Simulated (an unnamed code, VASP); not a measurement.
# Cross-check of BaS between VASP and the unnamed code

Wanted: the spread between two codes on one cell, functional and k mesh. The cell comes out of the VASP series on this material, whose earlier steps may have relaxed, scaled or displaced it; both programs get it as it stands.

Program: the unnamed code. Level of theory: plane waves, with VASP 6.6.1 beside it; relaxation of cell and atoms at LDA. Results are calculated unless marked as measured.

**1. Set-up**

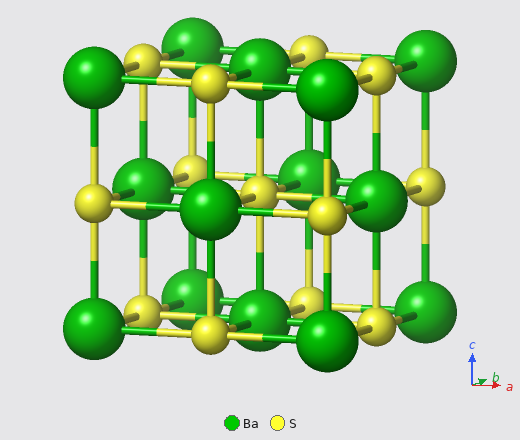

The starting structure, seen slightly off an axis (barium green, sulfur yellow). This picture shows the conventional cell, with its axes. Some periodic images of atoms are drawn too.

**2. VASP: relaxation of cell and atoms, LDA**

The relaxed volume is the usual yardstick between codes: its relative difference is about their pressure difference at one cell divided by the bulk modulus.

Lines of VASP's logs that name or quote its potential files are left out.

INCAR

```
SYSTEM = BaS
PREC = Accurate
ENCUT = 500
EDIFF = 1E-07
NELM = 100
ISMEAR = 0
SIGMA = 0.03
LREAL = .FALSE.
ALGO = Normal
GGA = CA
NBANDS = 14
LORBIT = 11
LWAVE = .FALSE.
LCHARG = .FALSE.
KPAR = 4
IBRION = 2
NSW = 50
ISIF = 3
EDIFFG = -0.002
```

POSCAR

```
BaS
1.0
    0.0000000000      3.1514116079      3.1514116079
    3.1514116079      0.0000000000      3.1514116079
    3.1514116079      3.1514116079      0.0000000000
Ba S
1 1
Direct
    0.0000000000      0.0000000000      0.0000000000
    0.5000000000      0.5000000000      0.5000000000
```

KPOINTS

```
Automatic mesh
0
Gamma
6 6 6
0 0 0
```

Potentials, in the order of the species: Ba_sv and S (LDA family, release 64).

Started as:

```console
mpirun -np 4 vasp_std
```

Numbers of over 12 decimals in the logs are rounded to 6 here.

The log of the run:

```text
[banner, memory and clock lines left out]
running    4 mpi-ranks, on    1 nodes
 distrk:  each k-point on    1 cores,    4 groups
 distr:  one band on    1 cores,    1 groups

 POSCAR found type information on POSCAR BaS
 POSCAR found :  2 types and       2 ions
 LDA part: xc-table for (Slater(with rela. corr.)+CA(PZ))
 , standard interpolation
 POSCAR, INCAR and KPOINTS ok, starting setup
 FFT: planning ... GRIDC
 FFT: planning ... GRID_SOFT
 FFT: planning ... GRID
 WAVECAR not read
 entering main loop
       N       E                     dE             d eps       ncg     rms          rms(c)
DAV:   1     0.790878679819E+02    0.79088E+02   -0.70111E+03   448   0.987E+02
DAV:   2    -0.732117697717E+01   -0.86409E+02   -0.79096E+02   626   0.175E+02
DAV:   3    -0.115839452780E+02   -0.42628E+01   -0.42265E+01   600   0.407E+01
DAV:   4    -0.116911326114E+02   -0.10719E+00   -0.10716E+00   592   0.651E+00
DAV:   5    -0.116923117247E+02   -0.11791E-02   -0.11791E-02   620   0.559E-01    0.513E+00
DAV:   6    -0.112022890518E+02    0.49002E+00   -0.75968E-01   532   0.515E+00    0.359E+00
DAV:   7    -0.111796499178E+02    0.22639E-01   -0.16355E-01   570   0.218E+00    0.199E+00
DAV:   8    -0.111753322086E+02    0.43177E-02   -0.21662E-02   496   0.879E-01    0.185E-01
DAV:   9    -0.111743344328E+02    0.99778E-03   -0.33660E-03   538   0.353E-01    0.130E-01
DAV:  10    -0.111745025511E+02   -0.16812E-03   -0.29132E-04   490   0.126E-01    0.324E-02
DAV:  11    -0.111744780072E+02    0.24544E-04   -0.81614E-05   538   0.537E-02    0.139E-02
DAV:  12    -0.111744788717E+02   -0.86452E-06   -0.68584E-06   516   0.155E-02    0.105E-02
DAV:  13    -0.111744789374E+02   -0.65726E-07   -0.55081E-07   526   0.506E-03
   1 F= -.11174479E+02 E0= -.11174479E+02  d E =-.111745E+02
 curvature:   0.00 expect dE= 0.000E+00 dE for cont linesearch  0.000E+00
 trial: gam= 0.00000 g(F)=  0.440E-64 g(S)=  0.891E-07 ort = 0.000E+00 (trialstep = 0.100E+01)
 search vector abs. value=  0.892E-07
 reached required accuracy - stopping structural energy minimisation
```

OUTCAR, selected parts (step 2):

```text
ion  position               nearest neighbor table
   1  0.000  0.000  0.000-   2 3.15   2 3.15   2 3.15   2 3.15   2 3.15   2 3.15
   2  0.500  0.500  0.500-   1 3.15   1 3.15   1 3.15   1 3.15   1 3.15   1 3.15

  LATTYP: Found a face centered cubic cell.
 ALAT       =     6.3028232158

 Subroutine GETGRP returns: Found 48 space group operations
 (whereof 48 operations were pure point group operations)

The static configuration has the point symmetry O_h .

 Found     16 irreducible k-points:

   k-points           NKPTS =     16   k-points in BZ     NKDIM =     16   number of bands    NBANDS=     14

   dimension x,y,z NGX =    36 NGY =   36 NGZ =   36
   dimension x,y,z NGXF=    72 NGYF=   72 NGZF=   72

   ENCUT  =  500.0 eV  36.75 Ry    6.06 a.u.   8.13  8.13  8.13*2*pi/ulx,y,z

   NELECT =      16.0000    total number of electrons

 k-points in reciprocal lattice and weights: Automatic mesh
   0.00000000  0.00000000  0.00000000       0.005
   0.16666667  0.00000000  0.00000000       0.037
   0.33333333  0.00000000  0.00000000       0.037
   0.50000000  0.00000000  0.00000000       0.019
   0.16666667  0.16666667  0.00000000       0.028
   0.33333333  0.16666667  0.00000000       0.111
   0.50000000  0.16666667  0.00000000       0.111
  -0.33333333  0.16666667  0.00000000       0.111
  -0.16666667  0.16666667  0.00000000       0.056
[...]
-0.33333333  0.33333333  0.16666667       0.111
  -0.33333333  0.50000000  0.16666667       0.056

 average (electrostatic) potential at core
       1 -35.7087       2 -88.1593

 E-fermi :   1.6690

 k-point     1 :       0.0000    0.0000    0.0000
  band No.  band energies     occupation
    ...
      4      -9.4916      2.00000
      5      -8.9203      2.00000
      6       1.4580      2.00000
      7       1.4580      2.00000
      8       1.4580      2.00000
      9       4.9673      0.00000
     10       5.1587      0.00000
     11       5.1587      0.00000
     12       5.1587      0.00000
     13       6.1876      0.00000
    ...

 k-point     2 :       0.1667    0.0000    0.0000
  band No.  band energies     occupation
    ...
      4      -9.5031      2.00000
      5      -8.3212      2.00000
      6       0.7382      2.00000
      7       1.0732      2.00000
      8       1.0732      2.00000
      9       5.2041      0.00000
     10       5.5923      0.00000
     11       5.5923      0.00000
     12       6.0000      0.00000
     13       7.0291      0.00000
    ...

 k-point     3 :       0.3333    0.0000    0.0000
  band No.  band energies     occupation
    ...
      4      -9.5259      2.00000
      5      -7.7017      2.00000
      6      -0.2520      2.00000
      7       0.4954      2.00000
      8       0.4954      2.00000
      9       5.7909      0.00000
     10       6.7498      0.00000
     11       6.7498      0.00000
     12       7.5041      0.00000
     13       8.9008      0.00000
    ...

  Total        0.0011094      0.0011094      0.0011094     -0.0000000     -0.0000000      0.0000000
  in kB        0.0283950      0.0283950      0.0283950     -0.0000000     -0.0000000      0.0000000
  external PRESSURE =       0.0283950 kB  Pullay stress =       0.0000000 kB

  energy-cutoff  :      500.00
  volume of cell :       62.60
      direct lattice vectors                 reciprocal lattice vectors
     0.000000000  3.151411608  3.151411608    -0.158659059  0.158659059  0.158659059
     3.151411608  0.000000000  3.151411608     0.158659059 -0.158659059  0.158659059
     3.151411608  3.151411608  0.000000000     0.158659059  0.158659059 -0.158659059

 POSITION                                       TOTAL-FORCE (eV/Angst)
 -----------------------------------------------------------------------------------
      0.00000      0.00000      0.00000         0.000000     -0.000000      0.000000
      3.15141      3.15141      3.15141        -0.000000      0.000000     -0.000000
 -----------------------------------------------------------------------------------
    total drift:                                0.000000      0.000000      0.000000

  FREE ENERGIE OF THE ION-ELECTRON SYSTEM (eV)
  ---------------------------------------------------
  free  energy   TOTEN  =       -11.1744789374 eV

  energy  without entropy=      -11.1744789374  energy(sigma->0) =      -11.17447894

 reached required accuracy - stopping structural energy minimisation

 total charge
# of ion       s       p       d       tot
------------------------------------------
    1        2.012   5.607   0.308   7.927
    2        1.323   2.420   0.000   3.743
--------------------------------------------------
tot          3.335   8.028   0.308  11.671

[... 3 further parts left out ...]
```

**3. The unnamed code: relaxation of cell and atoms, LDA**

The unnamed code runs on its default PAW (the set named soft_2) files.

The same cell, functional (in two slightly different forms), mesh and smearing now go to the unnamed code, which takes its cutoff from its data sets.

input.yaml

```yaml
crystal:
  lattice:
    - [0.0, 3.1514116079, 3.1514116079]
    - [3.1514116079, 0.0, 3.1514116079]
    - [3.1514116079, 3.1514116079, 0.0]
  atoms:
    - { symbol: Ba, position: [0.0, 0.0, 0.0] }
    - { symbol: S, position: [0.5, 0.5, 0.5] }
hamiltonian:
  xc: lda
  pseudopotentials: { kind: paw }
kpoints:
  mp_grid: { grid: [6, 6, 6] }
scf:
  occupations: { method: gaussian, width: 0.03 }
relax:
  f_tol: 0.01
  max_steps: 60
  cell: { stress_tol: 0.05 }
output:
  forces: true
  stress: true
```

Started as:

```console
dft run input.yaml --threads 4 --pin off --max-ram 9216MiB --backend cpu --events-out ev --progress --plain --runs-dir out
```

The log of the run:

```text
Engine: dft, aarch64-unknown-linux-gnu
Pseudopotentials: kind: paw
Pseudopotential: Ba, paw, valence charge 10, recommended cutoff 420 eV (normal), Ba.paw
Pseudopotential: S, paw, valence charge 6, recommended cutoff 420 eV (normal), S.paw
Functional definition: SPW92
  exchange = slater_x
  correlation = pw_c
Crystal: 2 atoms, lattice volume = 62.596 Å³
Basis set: ecut = 420 eV, 1243 PW (Γ)
Bands: 12, of which v1, the nominal top of the filled ones, is band 8 counted from 1 (7 counted from 0)
Symmetry: 48 space group operations
Space group: Fm-3m (ITA 225), of the structure as read, at distance tolerance 4.0e-5 Å
k-points: 16 of 216
Non-local potential: Ba, projectors of the file, l = 0: 3, l = 1: 2, l = 2: 2, l = 3: 2
Non-local potential: S, projectors of the file, l = 0: 2, l = 1: 2, l = 2: 2
PAW form: soft (Blöchl's): semilocal exchange-correlation on the pseudo side does not see the compensation charge
PAW frozen core: Ba, regenerated for the run's functional, and the local potential with it (the file was generated under x = pbe(κ = 0.804, μ = 0.219515), c = pbe(β = 0.066725))
PAW frozen core: S, regenerated for the run's functional, and the local potential with it (the file was generated under x = pbe(κ = 0.804, μ = 0.219515), c = pbe(β = 0.066725))
PAW one-centre angular grid: Ba, 194 points (default); XC on 64 Gauss nodes
PAW one-centre angular grid: S, 110 points (default); XC on 64 Gauss nodes
Initial density: superposition of atomic densities (neutral atoms: chi_scale 0, normalization atom), corrected by the library's trained network
Initial wavefunctions: pseudopotential atomic-orbital guess
Functional: x = slater, c = lda
SCF iter   1: F=—  HF=-6653.466224 eV  |F-HF|=—  |Δ(HF+E_count)|=         —  Δρ=5.42e-3  dr2=3.05e-2  ethr=1.77e-3  ⟨swp⟩=9.4  Hψ=1578  notcnv=0
preconditioner: auto → none  [insulator: Δε(μ)=1.805 eV  Ē_g=11.833 eV  σ=0.030 eV  W_gap=1.00  n_scr=14 (ndim 8)  ℏωp=17.6 eV  f_vac=0.000  D(μ)=0.00/eV (n_scr^D=0)  ε∞_Penn≈3.2]
SCF iter   2: F=—  HF=-6653.457732 eV  |F-HF|=—  |Δ(HF+E_count)|=   8.49e-3  Δρ=2.65e-3  dr2=3.78e-3  ethr=1.91e-4  ⟨swp⟩=3.1  Hψ=492  notcnv=0
SCF iter   3: F=—  HF=-6653.456628 eV  |F-HF|=—  |Δ(HF+E_count)|=   1.10e-3  Δρ=1.17e-3  dr2=5.81e-4  ethr=2.36e-5  ⟨swp⟩=2.0  Hψ=292  notcnv=0
SCF iter   4: F=—  HF=-6653.456495 eV  |F-HF|=—  |Δ(HF+E_count)|=   1.33e-4  Δρ=2.64e-4  dr2=2.22e-5  ethr=3.63e-6  ⟨swp⟩=1.0  Hψ=192  notcnv=0
SCF iter   5: F=—  HF=-6653.456490 eV  |F-HF|=—  |Δ(HF+E_count)|=   5.87e-6  Δρ=3.87e-5  dr2=4.83e-7  ethr=1.39e-7  ⟨swp⟩=1.9  Hψ=261  notcnv=0
SCF iter   6: F=-6653.456490 eV  HF=-6653.456490 eV  |F-HF|=2.95e-8  |Δ(HF+E_count)|=   8.13e-8  Δρ=6.25e-6  dr2=4.38e-8  ethr=6.25e-10  ⟨swp⟩=5.0  Hψ=732  notcnv=0
SCF 1 converged in 6 iterations: F = -6653.456490 eV  dr2 = 4.38e-8
  greatest PAW one-centre occupation: 0.956 electrons in one spin orbital (limit 2), on the Ba atom at site 0 (counted from 0), in its partial waves of l = 0
relax step   1: F+E_penalty+E_count = -6653.45648952 eV  Δ(F+E_penalty+E_count) = +0.000e0 eV  max|allowed force component| = 2.432e-30 eV/Å  Δτ_max = 0.0000 Å  P = -0.735 GPa  Ω = 62.596 Å³  (6 SCF iters, dr2 threshold 1.00e-7 eV, accepted)
[...]
relax step   2: F+E_penalty+E_count = -6653.45826137 eV  Δ(F+E_penalty+E_count) = -1.772e-3 eV  max|allowed force component| = 1.972e-30 eV/Å  Δτ_max = 0.0000 Å  P = +0.339 GPa  Ω = 61.263 Å³  energy of the carried Pulay correction = +3.555e-5 eV  (5 SCF iters, dr2 threshold 2.00e-7 eV, accepted)
[...]
relax step   3: F+E_penalty+E_count = -6653.45867448 eV  Δ(F+E_penalty+E_count) = -4.131e-4 eV  max|allowed force component| = 1.874e-30 eV/Å  Δτ_max = 0.0000 Å  P = -0.009 GPa  Ω = 61.678 Å³  energy of the carried Pulay correction = +2.442e-5 eV  (4 SCF iters, dr2 threshold 2.00e-7 eV, accepted)
[...]
relax step   4: F+E_penalty+E_count = -6653.45865148 eV  Δ(F+E_penalty+E_count) = +2.300e-5 eV  max|allowed force component| = 1.693e-30 eV/Å  Δτ_max = 0.0000 Å  P = -0.009 GPa  Ω = 61.678 Å³  stress off target by 9.09e-3 GPa  SCF on the basis re-selected at this cell (its energy is not comparable with the rows above)  (6 SCF iters)
basis re-selected at this cell: Δ(F+E_penalty+E_count) = +2.300e-5 eV, ΔP = -0.000 GPa vs the last step (what re-selecting the basis moved, of the pressure what is left beyond the Pulay correction that the steps carried, after the strain that the cell walked since its last selection, with what the two solves' SCF thresholds leave and, on support functions, any second-order correction that the steps lacked; it is no m [...]
SCF converged after 6 iterations
Free energy (F): -6653.458651 eV
Harris-Foulkes:  -6653.458651 eV  (|F-HF|=3.64e-12)
Internal energy: -6653.458651 eV  (E = F + TS)
E sigma→0 (E₀):  -6653.458651 eV
Fermi energy:    7.026344 eV
--- Per-component energies (eV) ---
  E_band       = -45.553878
  E_kinetic    = 277.888775
  E_local      = -384.947347  (includes V_loc(G=0)·N_el)
  E_nonlocal   = 89.445077
  E_hartree    = 120.962247
  E_xc         = -264.773992
  E_vxc        = -225.682917  (∫ρ·V_xc dr)
  E_paw        = -5626.554293  (= ΣΔE_a)
  E_vpaw       = -44.181948  (= ΣTr[D̂ρ^β])
  E_aug_tail   = -0.000001  (compensation charges beyond the density's cutoff)
  E_ewald      = -865.914831
  E_core_change = 0.435713  (= ΣΔE_core)
  E_smearing   = -0.000000  (= −TS)
  E_closure    = 0.000000  (closes the sum)
  Σ components = -6653.458651   (vs F -6653.458651, Δ=0.00e0)
--- Forces (eV/Å), atoms counted from 1 ---
  atom   1  Ba    -0.00000000     0.00000000    -0.00000000
  atom   2  S      0.00000000    -0.00000000    -0.00000000
  max |Σ_I F_I| component: 2.45e-30 eV/Å
--- Stress (GPa, compression-positive) ---
       -0.009087      -0.000000      -0.000000
       -0.000000      -0.009087      -0.000000
       -0.000000      -0.000000      -0.009087
  P = ⅓ Tr σ = -0.0091 GPa (-0.091 kbar)
--- Relaxed structure (3 steps of the walk, 3 accepted, 1 SCFs on fresh bases) ---
  F+E_penalty+E_count = -6653.45865148 eV   max|allowed force component| = 1.693e-30 eV/Å   (the final SCF, on the basis selected at the relaxed cell)
  cell:  # Å, volume = 61.6777 Å³
    - [0, 3.135928, 3.135928]
    - [3.135928, 0, 3.135928]
    - [3.135928, 3.135928, 0]
  atoms:
    - { symbol: Ba, position: [0, 0, 0] }
    - { symbol: S, position: [0.5, 0.5, 0.5] }
```

Run time: 1.3 s. Hardware: 4 threads of Arm Neoverse V1, shared host; peak memory 0.32 GiB; 3.8 s of CPU time.

**4. Side by side**

Known differences besides the PAW data sets themselves: the two LDA forms differ slightly; both relaxations stop at a tolerance, which leaves soft axes loose, and VASP keeps its plane-wave basis; the cutoff is 420 eV in the unnamed code and 500 eV in VASP; the unnamed code makes its cores anew for this functional, VASP keeps those of its LDA data sets; the unnamed code adds a Pulay correction to the stress that steers its cell, VASP none. Total energies have different zeros and are not compared.

Both answers:

| quantity | unnamed code | VASP | difference |
| --- | --- | --- | --- |
| volume (Å³) | 61.68 | 62.60 | -1.47 % |
| edge a after relaxation, in the typed setting (Å) | 4.435 | 4.457 | -0.49 % |

The walks stopped with -0.01 GPa left in the unnamed code and 0.00 GPa in VASP; each walk ends within a tolerance, so the volume difference is uncertain by about these residues over the bulk modulus, most in soft cells.

A further unnamed-code single point at VASP's end cell gives -0.74 GPa where VASP has 0.00 GPa.

**5. Summary of results**

```json
{
 "difference in volume (relaxation of cell and atoms, LDA)": "-1.5 %"
}
```

**Reading.** The difference in volume is -1.5 % (relaxation of cell and atoms, LDA), beyond the 1.2 % picked in this series as the mark of a large difference, as far as the stopping tolerances let one tell. A pressure difference of -0.74 GPa at VASP's end cell goes with -1.5 % of volume. How closely two codes agree says nothing of how well the functional describes the real material.

[Lines on the potential files, build, host, timing and source positions are cut from VASP's logs without a mark.]

[Logs are printed without paths, hosts, clocks, repeated set-up lines and the standing remarks that a program may print on its own settings, such as how far it seeks lower states.]

[Hosts, paths, dates, database ids (printed as entryN), source tags and the programs' standing remarks are cut or masked in the printed files.]
